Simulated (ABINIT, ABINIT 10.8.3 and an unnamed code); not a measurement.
# Do two plane-wave codes agree on PbO (P4/nmm)?

At matched settings, how closely do two programs agree for PbO (P4/nmm)?

Main program and level: ABINIT 10.8.3 and the unnamed code; PBE and many-body steps on it, plane waves.

The database entry behind the starting cell differs from later determinations by our own check (c about 1 % long), so it need not match the best structure at ambient conditions.

### Step 1. Starting point

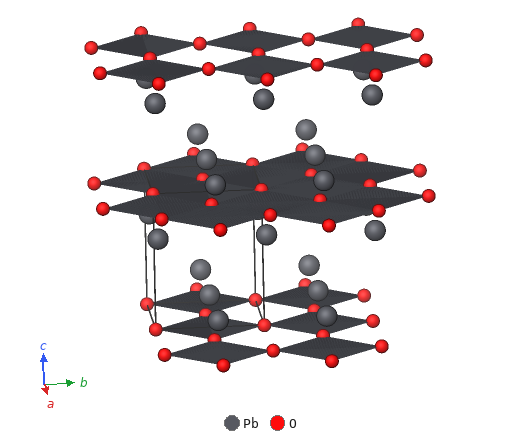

Start, viewed slightly off an axis; lead dark grey, oxygen red. 2×2×2 cells are drawn. Some periodic images of atoms are drawn too.

 The runs that relaxed it are not among those shown. Spin-orbit coupling is left out unless a step names it.

### Step 2. Empty states on the mesh, 4×4×4 mesh, 431 bands

This step: ABINIT 10.8.3; DFT, PBE, plane waves, norm-conserving pseudopotentials.

The sums over transitions need many empty states on a uniform mesh; this step solves for them.

run.abi reads:

```
acell 3*1.0 Angstrom
rprim 
  3.960000000000 0.000000000000 0.000000000000
  0.000000000000 3.960000000000 0.000000000000
  0.000000000000 0.000000000000 5.070000000000
ntypat 2
znucl 82 8
natom 4
typat 1 1 2 2
xred 
  0.000000000000 0.500000000000 0.238990104020
  0.500000000000 0.000000000000 0.761009895980
  0.000000000000 0.000000000000 0.000000000000
  0.500000000000 0.500000000000 0.000000000000
pp_dirpath "pseudos"
pseudos "Pb.upf, O.upf"
ecut 42
ngkpt 4 4 4
nshiftk 1
shiftk 0 0 0
kptopt 1
chksymbreak 0
iscf -2
irdden 1
istwfk *1
nband 431
nbdbuf 38
tolwfr 1e-09
nstep 60
prtvol 0
indata_prefix "in"
outdata_prefix "out"
tmpdata_prefix "tmp"
```

Run with:

```sh
OMP_NUM_THREADS=1 mpirun -n 16 abinit run.abi > log
```

Numbers of over 12 decimals in the logs are rounded to 6 here.

Log:

```text
.Version 10.8.3 of ABINIT. v10.8.2 released Aug 2026.

 Symmetries : space group P4/n m m (#129); Bravais tP (primitive tetrag.)
[... echo of the input left out ...]
== DATASET  1 ==================================================================
-   mpi_nproc: 16, omp_nthreads: 1 (-1 if OMP is not activated)
-    --> not optimal distribution: autoparal keyword recommended in input file <--

--- !DatasetInfo
iteration_state: {dtset: 1, }
dimensions: {natom: 4, nkpt: 18, mband: 431, nsppol: 1, nspinor: 1, nspden: 1, mpw: 7032, }
cutoff_energies: {ecut:  42.0, pawecutdg:  -1.0, }
[...]
5.99740    6.01142    6.01598    6.01856    6.01856    6.02062    6.02526    6.02557
   6.02775    6.02776    6.05369    6.05526    6.05526    6.06987    6.08996    6.14776
   6.14952    6.17216    6.17605    6.18987    6.19840    6.20659    6.21215
 prteigrs : prtvol=0 or 1, do not print more k-points.

== END DATASET(S) ==============================================================
================================================================================

 -outvars: echo values of variables after computation  --------
            nband         431
             nkpt          18
          spgroup         129
 [... the other variables as echoed above ...]

 Calculation completed.
```

This step gave:

```yaml
gap: 1.126 eV
k_of_the_valence_top: 0, 0, 0
k_of_the_conduction_bottom: 0.5, 0.5, 0
least_direct_gap: 2.115 eV
k_points_computed: 18
lowest_point_of_the_top_converged_band_above_the_valence_top: 149.0240 eV
```

On this mesh the gap is 1.126 eV.

The density comes from a self-consistent run that is not shown.

### Step 3. Screening, 4×4×4 mesh, 177 bands, screening to 141.5 eV

The RPA dielectric matrix is built and inverted for each q.

This step: RPA screening on PBE, plane waves, norm-conserving pseudopotentials.

Changes to run.abi since step 2:

```diff
@@ -22,10 +22,11 @@
 chksymbreak 0
-iscf -2
-irdden 1
 istwfk *1
-nband 431
-nbdbuf 38
-tolwfr 1e-09
-nstep 60
-prtvol 0
+occopt 1
+irdwfk 1
+optdriver 3
+nband 177
+ecuteps 5.2
+inclvkb 2
+awtr 1
+symchi 1
 indata_prefix "in"
```

Log:

```text
.Version 10.8.3 of ABINIT. v10.8.2 released Aug 2026.

 Symmetries : space group P4/n m m (#129); Bravais tP (primitive tetrag.)
[... echo of the input left out ...]
== DATASET  1 ==================================================================
-   mpi_nproc: 16, omp_nthreads: 1 (-1 if OMP is not activated)

--- !DatasetInfo
iteration_state: {dtset: 1, }
dimensions: {natom: 4, nkpt: 18, mband: 177, nsppol: 1, nspinor: 1, nspden: 1, mpw: 7032, }
cutoff_energies: {ecut:  42.0, pawecutdg:  -1.0, }
electrons: {nelect:   5.60000000E+01, charge:   0.00000000E+00, occopt:   1.00000000E+00, tsmear:   1.00000000E-02, }

 SCREENING: Calculation of the susceptibility and dielectric matrices

 Based on a program developped by R.W. Godby, V. Olevano, G. Onida, and L. Reining.
 Incorporated in ABINIT by V. Olevano, G.-M. Rignanese, and M. Torrent.
.Using double precision arithmetic ; gwpc =  8

[... cell and pseudopotentials left out ...]
--------------------------------------------------------------------------------

 ==== K-mesh for the wavefunctions ====
 Number of points in the irreducible wedge :    18
[... list of points left out ...]
 Together with 16 symmetry operations and time-reversal symmetry
 yields    64 points in the full Brillouin Zone.

 ==== Q-mesh for the screening function ====
 Number of points in the irreducible wedge :    18
[... list of points left out ...]
 Together with 16 symmetry operations and time-reversal symmetry
 yields    64 points in the full Brillouin Zone.

 setmesh: FFT mesh size selected  =    30x   30x   40
          total number of points  =        36000

 vcoul_init : cutoff-mode = AUXILIARY_FUNCTION
 q-points for optical limit:   1
     1)      0.000010    0.000020    0.000030

- screening: taking advantage of time-reversal symmetry
- Maximum band index for partially occupied states nbvw = 28
- Remaining bands to be divided among processors   nbcw = 149
- Number of bands treated by each node ~9

 Number of electrons calculated from density =   56.0000; Expected =   56.0000
 average of density, n =  0.104374
 r_s =    1.3176
 omega_plasma =   31.1639 [eV]

 calculating chi0 at frequencies [eV] :
  1    0.000000E+00    0.000000E+00
  2    0.000000E+00    3.116392E+01

--------------------------------------------------------------------------------
  q-point number  1        q = ( 0.000000, 0.000000, 0.000000) [r.l.u.]
--------------------------------------------------------------------------------
[... chi0 elements left out ...]
 For q-point:  0.000010 0.000020 0.000030
  dielectric constant =   6.2776
  dielectric constant without local fields =   7.1579

  Average fulfillment of the sum rule on Im[epsilon] for q-point    1 :     72.15  [%]
[... wings left out ...]
  q-point number  2        q = ( 0.250000, 0.000000, 0.000000) [r.l.u.]
--------------------------------------------------------------------------------
[... chi0 elements left out ...]
  Average fulfillment of the sum rule on Im[epsilon] for q-point    2 :     83.57  [%]

 [... 16 further q-points ...]
```

This step gave:

```yaml
eps_infinity_with_local_fields_on_this_mesh_along_the_program_s_q_direction: 6.278
the_same_without_local_fields: 7.158
plasma_frequency: 31.16 eV
plane_waves_in_the_screening_matrix: 293
```

Local fields lower ε∞ by 12 %. On a Γ-centred mesh this coarse the value itself is usually too large, while a short band sum pulls it down.

### Step 4. ABINIT, norm-conserving, Godby-Needs plasmon pole

The self-energy is evaluated for the states that the input lists, and the levels follow from it, in one-shot runs by the linearised quasiparticle equation.

This step: G0W0 on PBE, plane waves, norm-conserving pseudopotentials.

Changes to run.abi since step 3:

```diff
@@ -25,8 +25,17 @@
 irdwfk 1
-optdriver 3
+optdriver 4
 nband 177
+gwcalctyp 0
+ecutsigx 42
+symsigma 1
+nkptgw 2
+kptgw 
+  0.0000000000 0.0000000000 0.0000000000
+  0.5000000000 0.5000000000 0.0000000000
+bdgw 
+  26 30
+  27 30
 ecuteps 5.2
-inclvkb 2
-awtr 1
-symchi 1
+irdscr 1
+ppmodel 1
 indata_prefix "in"
```

Log:

```text
.Version 10.8.3 of ABINIT. v10.8.2 released Aug 2026.

 Symmetries : space group P4/n m m (#129); Bravais tP (primitive tetrag.)
[... echo of the input left out ...]
== DATASET  1 ==================================================================
-   mpi_nproc: 16, omp_nthreads: 1 (-1 if OMP is not activated)

--- !DatasetInfo
iteration_state: {dtset: 1, }
dimensions: {natom: 4, nkpt: 18, mband: 177, nsppol: 1, nspinor: 1, nspden: 1, mpw: 7032, }
cutoff_energies: {ecut:  42.0, pawecutdg:  -1.0, }
electrons: {nelect:   5.60000000E+01, charge:   0.00000000E+00, occopt:   1.00000000E+00, tsmear:   1.00000000E-02, }

 SIGMA: Calculation of the GW corrections

 Based on a program developped by R.W. Godby, V. Olevano, G. Onida, and L. Reining.
 Incorporated in ABINIT by V. Olevano, G.-M. Rignanese, and M. Torrent.
.Using double precision arithmetic ; gwpc =  8

[... cell and pseudopotentials left out ...]
--------------------------------------------------------------------------------

 ==== K-mesh for the wavefunctions ====
 Number of points in the irreducible wedge :    18
[... list of points left out ...]
 Together with 16 symmetry operations and time-reversal symmetry
 yields    64 points in the full Brillouin Zone.

 ==== Q-mesh for screening function ====
 Number of points in the irreducible wedge :    18
[... list of points left out ...]
 Together with 16 symmetry operations and time-reversal symmetry
 yields    64 points in the full Brillouin Zone.

 vcoul_init : cutoff-mode = AUXILIARY_FUNCTION
 q-points for optical limit:   1
     1)      0.000010    0.000020    0.000030
 setmesh: FFT mesh size selected  =    48x   48x   60
          total number of points  =       138240

 Number of electrons calculated from density =   56.0000; Expected =   56.0000
 average of density, n =  0.104374
 r_s =    1.3176
 omega_plasma =   31.1639 [eV]

 === KS Band Gaps ===
  >>>> For spin  1
   Minimum direct gap =   2.1149 [eV], located at k-point      :   0.5000  0.5000  0.0000
   Fundamental gap    =   1.1262 [eV], Top of valence bands at :   0.0000  0.0000  0.0000
                                       Bottom of conduction at :   0.5000  0.5000  0.0000
 SIGMA fundamental parameters:
 PLASMON POLE MODEL  1
 number of plane-waves for SigmaX                 6975
 number of plane-waves for SigmaC and W            293
 number of plane-waves for wavefunctions          6975
 number of bands                                   177
 number of independent spin polarizations            1
 number of spinorial components                      1
 number of k-points in IBZ                          18
 number of q-points in IBZ                          18
 number of symmetry operations                      16
 number of k-points in BZ                           64
 number of q-points in BZ                           64
 number of frequencies for dSigma/dE                 9
 frequency step for dSigma/dE [eV]                0.25
 number of omega for Sigma on real axis              0
 max omega for Sigma on real axis  [eV]           0.00
 zcut for avoiding poles [eV]                     0.10

 EPSILON^-1 parameters (SCR file):
 dimension of the eps^-1 matrix on file            293
 dimension of the eps^-1 matrix used               293
 number of plane-waves for wavefunctions          6975
 number of bands                                   177
 number of q-points in IBZ                          18
 number of frequencies                               2
 number of real frequencies                          1
 number of imag frequencies                          1

 matrix elements of self-energy operator (all in [eV])

 Perturbative Calculation

--- !SelfEnergy_ee
iteration_state: {dtset: 1, }
kpoint     : [   0.000,    0.000,    0.000, ]
spin       : 1
KS_gap     :    2.411
QP_gap     :    2.860
Delta_QP_KS:    0.449
data: !SigmaeeData |
     Band     E0 <VxcDFT>   SigX SigC(E0)      Z dSigC/dE  Sig(E)    E-E0       E
       26   5.510 -19.674 -24.613   4.855   0.761  -0.313 -19.738  -0.064   5.446
       27   5.510 -19.674 -24.613   4.855   0.761  -0.313 -19.738  -0.064   5.446
       28   7.102 -18.066 -20.585   2.443   0.792  -0.263 -18.126  -0.060   7.042
       29   9.513 -12.427  -8.529  -3.432   0.834  -0.200 -12.039   0.388   9.902
       30  12.630 -11.343  -6.812  -4.030   0.832  -0.202 -10.926   0.416  13.046

--- !SelfEnergy_ee
iteration_state: {dtset: 1, }
kpoint     : [   0.500,    0.500,    0.000, ]
spin       : 1
KS_gap     :    2.115
QP_gap     :    2.122
Delta_QP_KS:    0.007
data: !SigmaeeData |
     Band     E0 <VxcDFT>   SigX SigC(E0)      Z dSigC/dE  Sig(E)    E-E0       E
       27   6.114 -20.440 -25.210   4.849   0.761  -0.314 -20.380   0.060   6.174
       28   6.114 -20.440 -25.210   4.849   0.761  -0.314 -20.380   0.060   6.174
       29   8.228 -10.090  -6.810  -3.199   0.838  -0.193 -10.022   0.067   8.296
       30   8.228 -10.090  -6.810  -3.199   0.838  -0.193 -10.022   0.067   8.296

== END DATASET(S) ==============================================================
================================================================================

 -outvars: echo values of variables after computation  --------
           etotal      0.0000000000E+00
            nband         177
             nkpt          18
          spgroup         129
 [... the other variables as echoed above ...]

 Calculation completed.
```

This step gave:

| Item | Value |
| --- | --- |
| G0W0 gap on the points computed | 1.254 eV |
| starting gap on the mesh | 1.126 eV |
| k of the valence top | 0, 0, 0 |
| k of the conduction bottom | 0.5, 0.5, 0 |
| Z at the valence top | 0.792 |
| Z at the conduction bottom | 0.838 |
| least direct G0W0 gap on the computed points | 2.122 eV |

The gap on the mesh goes from 1.13 eV to 1.25 eV, a correction of +0.13 eV.

### Step 5. The unnamed code, norm-conserving, Godby-Needs plasmon pole

This step: unnamed code; G0W0 on PBE, plane waves, norm-conserving pseudopotentials.

G0W0 replaces the xc potential by the self-energy, built once from these orbitals. Only a window of levels is corrected, while the sums run over the empty bands that the input names.

input.yaml reads:

```yaml
crystal:
  lattice:
    - [3.96, 0.0, 0.0]
    - [0.0, 3.96, 0.0]
    - [0.0, 0.0, 5.07]
  atoms:
    - { symbol: Pb, position: [0.0, 0.5, 0.238990104] }
    - { symbol: Pb, position: [0.5, 0.0, 0.761009896] }
    - { symbol: O, position: [0.0, 0.0, 0.0] }
    - { symbol: O, position: [0.5, 0.5, 0.0] }
kpoints:
  mp_grid: { grid: [4, 4, 4] }
hamiltonian:
  xc: pbe
  pseudopotentials: { kind: nc, accuracy: stringent }
scf:
  occupations: { method: fixed }
gw:
  n_empty_bands: 149
  ecut_chi: 141.5
  qp_bands: [v2, c2]
  qp_kpoints: [[0.0, 0.0, 0.0], [0.5, 0.5, 0.0]]
  screening: { model: godby_needs }
  pair_densities: pseudo
  plasmon_pole_fit_frequency: 31.1639
basis:
  ecutwfc: 1142.88
```

Run with:

```sh
dft run input.yaml --threads 16 --pin off --max-ram 29491MiB --backend cpu --events-out ev --progress --plain --runs-dir out
```

Log:

```text
Warning: basis.ecutwfc = 1142.88 eV is below the records' recommended 1251.723767 eV, and the density's cutoff is lower with it unless basis.ecutrho_ratio is high enough to keep the records' density cutoff: compare with a run at a higher cutoff
Engine: dft, aarch64-unknown-linux-gnu
Pseudopotentials: kind: nc
Pseudopotential: Pb, nc, valence charge 22, recommended cutoff 1197.300995 eV (normal), Pb.nc.paw (PseudoDojo's, or run here from an input of PseudoDojo's; its table is named by hamiltonian.pseudopotentials.accuracy)
Pseudopotential: O, nc, valence charge 6, recommended cutoff 1251.723767 eV (normal), O.nc.paw (PseudoDojo's, or run here from an input of PseudoDojo's; its table is named by hamiltonian.pseudopotentials.accuracy)
Functional definition: PBE
  parameter kappa = 0.804
  parameter beta = 0.066725
  exchange = pbe_x(kappa = kappa, mu = beta*pi^2/3)
  correlation = pbe_c(beta = beta)
Crystal: 4 atoms, lattice volume = 79.506 Å³
Basis set: ecut = 1142.88 eV, 6975 PW (Γ)
Bands: 34, of which v1, the nominal top of the filled ones, is band 28 counted from 1 (27 counted from 0)
Symmetry: 16 space group operations
Space group: P4/nmm (ITA 129), of the structure as read, at distance tolerance 4.3e-5 Å
k-points: 18 of 64
Non-local potential: Pb, projectors of the file, l = 0: 2, l = 1: 2, l = 2: 2, l = 3: 1
Non-local potential: O, projectors of the file, l = 0: 2, l = 1: 2, l = 2: 1
Initial density: superposition of atomic densities (chi_scale 0.1, normalization cell, long waves kept (reshape's long-wave potential 0.14 eV rms))
Initial wavefunctions: pseudopotential atomic-orbital guess
Functional: x = pbe(κ = 0.804, μ = 0.219515), c = pbe(β = 0.066725)
SCF iter   1: F=—  HF=-12320.072282 eV  |F-HF|=—  |Δ(HF+E_count)|=         —  Δρ=4.60e-2  dr2=1.74e0  ethr=3.10e-3  ⟨swp⟩=5.5  Hψ=2019  notcnv=0  defer=68
preconditioner: auto → Resta (q_TF=auto, 2.573 Å⁻¹)  ε∞=3.5  [insulator: Δε(μ)=1.409 eV  Ē_g=16.704 eV  n_scr=28 (ndim 8)  ℏωp=26.3 eV  f_vac=0.022  ε∞_Penn≈3.5]
SCF iter   2: F=—  HF=-12319.650580 eV  |F-HF|=—  |Δ(HF+E_count)|=   4.22e-1  Δρ=2.52e-2  dr2=3.89e-1  ethr=3.10e-3  ⟨swp⟩=2.8  Hψ=1125  notcnv=0  defer=68
SCF iter   3: F=—  HF=-12319.613267 eV  |F-HF|=—  |Δ(HF+E_count)|=   3.73e-2  Δρ=1.33e-2  dr2=1.69e-1  ethr=6.95e-4  ⟨swp⟩=2.3  Hψ=970  notcnv=0  defer=68
SCF iter   4: F=—  HF=-12319.591798 eV  |F-HF|=—  |Δ(HF+E_count)|=   2.15e-2  Δρ=3.85e-3  dr2=1.04e-2  ethr=3.01e-4  ⟨swp⟩=2.0  Hψ=1113  notcnv=0  defer=70
SCF iter   5: F=—  HF=-12319.597259 eV  |F-HF|=—  |Δ(HF+E_count)|=   5.46e-3  Δρ=1.10e-3  dr2=7.10e-4  ethr=1.85e-5  ⟨swp⟩=3.4  Hψ=1042  notcnv=0  defer=70
SCF iter   6: F=—  HF=-12319.597623 eV  |F-HF|=—  |Δ(HF+E_count)|=   3.64e-4  Δρ=4.11e-4  dr2=1.17e-4  ethr=1.27e-6  ⟨swp⟩=2.2  Hψ=967  notcnv=0  defer=70
SCF iter   7: F=—  HF=-12319.597864 eV  |F-HF|=—  |Δ(HF+E_count)|=   2.41e-4  Δρ=1.92e-4  dr2=2.28e-5  ethr=2.08e-7  ⟨swp⟩=3.2  Hψ=1300  notcnv=0  defer=70
SCF iter   8: F=—  HF=-12319.597861 eV  |F-HF|=—  |Δ(HF+E_count)|=   2.88e-6  Δρ=3.80e-5  dr2=8.54e-7  ethr=4.08e-8  ⟨swp⟩=3.1  Hψ=1153  notcnv=0  defer=67
SCF iter   9: F=-12319.597861 eV  HF=-12319.597861 eV  |F-HF|=1.35e-8  |Δ(HF+E_count)|=   6.76e-7  Δρ=1.11e-5  dr2=7.80e-8  ethr=1.79e-10  ⟨swp⟩=11.7  Hψ=3358  notcnv=0
SCF 1 converged in 9 iterations: F = -12319.597861 eV  dr2 = 7.80e-8
NSCF: frozen V_eff on 18 k-points
G₀W₀ screening: q 1/18
[... further progress lines ...]
SCF converged after 9 iterations
Free energy (F): -12319.597861 eV
Harris-Foulkes:  -12319.597861 eV  (|F-HF|=1.35e-8)
Internal energy: -12319.597861 eV  (E = F + TS)
E sigma→0 (E₀):  -12319.597861 eV
Fermi energy:    10.490427 eV
--- Per-component energies (eV) ---
  E_band       = -1379.204012
  E_kinetic    = 3819.087544
  E_local      = -11507.105079  (includes V_loc(G=0)·N_el)
  E_nonlocal   = 607.551540
  E_hartree    = 3616.494115
  E_xc         = -2080.611240
  E_vxc        = -1531.726830  (∫ρ·V_xc dr)
  E_ewald      = -6775.014742
  E_smearing   = -0.000000  (= −TS)
  E_closure    = -0.000000  (closes the sum)
  Σ components = -12319.597861   (vs F -12319.597861, Δ=0.00e0)
--- Band table (eV; the first three rows and the last of 18) ---
  k-point 0: bands = [... 24 lower, 8.7672, 8.9003, 8.9003, 10.4904, 12.9015, 16.0174, 16.0564, 16.0564, ... 2 higher]
  k-point 1: bands = [... 24 lower, 8.7499, 8.8870, 8.8870, 10.0676, 12.6352, 15.0080, 15.0080, 15.5360, ... 2 higher]
  k-point 2: bands = [... 24 lower, 8.7328, 8.8712, 8.8712, 9.4054, 12.6057, 14.4571, 14.4571, 14.8262, ... 2 higher]
  k-point 17: bands = [... 24 lower, 8.1823, 8.1823, 9.5019, 9.5019, 13.8300, 13.8300, 15.1528, 15.1528, ... 2 higher]
--- G₀W₀: ω_p = 31.1639 eV, 64 q-points, 149 empty bands' worth ---
  eigenvalues of the whole cell's RPA ε∞ on this k-mesh (on a slab, of 1 + 4πα/V) = 5.9151, 6.6827, 6.6827; static W/v taken at q = 0 is 0.153873
  GN-PPA: 2561692/5932681 pairs with Re ω̃² < 0 across q-mesh
  bands read: the sum over 177 bands ends inside a degenerate multiplet in 10 slots, whose members it reads at an even weight; the widest, k=2: bands 177 to 178 (counted from 1) at 1/2 each
    ik  band        ε_KS         Σx   Σc(E_QP)       V_xc       Z   E_QP_lin       E_QP  E_QP is
     0    27      8.9003   -24.6898     4.9096   -19.6725  0.7633     8.7926     8.7927  root
     0    28     10.4904   -20.6634     2.4817   -18.0649  0.7901    10.3736    10.3737  root
     0    29     12.9015    -8.5305    -3.5477   -12.4283  0.8322    13.2521    13.2516  root
     0    30     16.0174    -6.8131    -4.1382   -11.3430  0.8171    16.4062    16.4092  root
    15    27      9.5041   -25.2871     4.8616   -20.4390  0.7614     9.5177     9.5177  root
    15    28      9.5041   -25.2871     4.8616   -20.4390  0.7614     9.5177     9.5177  root
    15    29     11.6158    -6.8115    -3.2290   -10.0904  0.8362    11.6657    11.6657  root
    15    30     11.6158    -6.8115    -3.2290   -10.0904  0.8362    11.6657    11.6657  root
```

The job ended after 17 s (16 threads; peak memory 2.9 GiB; 4 min of CPU time).

The column dr2 measures how far the density is from self-consistency, as an energy; F and HF (Harris–Foulkes) agree once it is small.

This step gave:

```yaml
g0w0_gap_on_the_points_computed: 1.292 eV
starting_gap_on_the_mesh: 1.125 eV
z_at_the_valence_top: 0.7901
z_at_the_conduction_bottom: 0.8362
k_of_the_valence_top: 0, 0, 0
k_of_the_conduction_bottom: -0.5, -0.5, 0
gap_by_the_linearised_equation: 1.292 eV
```

Against G0W0 in ABINIT (4×4×4 mesh, 177 bands, screening to 141.5 eV, Godby-Needs plasmon pole), the gap moves by +0.038 eV.

(Continued in part 2 of 2.)

[Paths, hosts, dates, memory and timing lines, banners, echoed tables and standing remarks are left out of the program output.]

[Logs are printed without paths, hosts, clocks, repeated set-up lines and the standing remarks that a program may print on its own settings, such as how far it seeks lower states.]

[Runs of the session that timed out or met a known fault of the program may be left out.]

[Hosts, paths, dates, database ids (printed as entryN), source tags and the programs' standing remarks are cut or masked in the printed files.]

[G0W0 gaps are taken among the corrected bands and points alone; a level outside them can change the order at an edge.]

[Where the unnamed code stands beside ABINIT at settings called matched, ABINIT's density can come from a denser mesh and the files from another edition; pairs whose starting gaps differed by over 0.03 eV were left out, so agreement reads better than it is.]
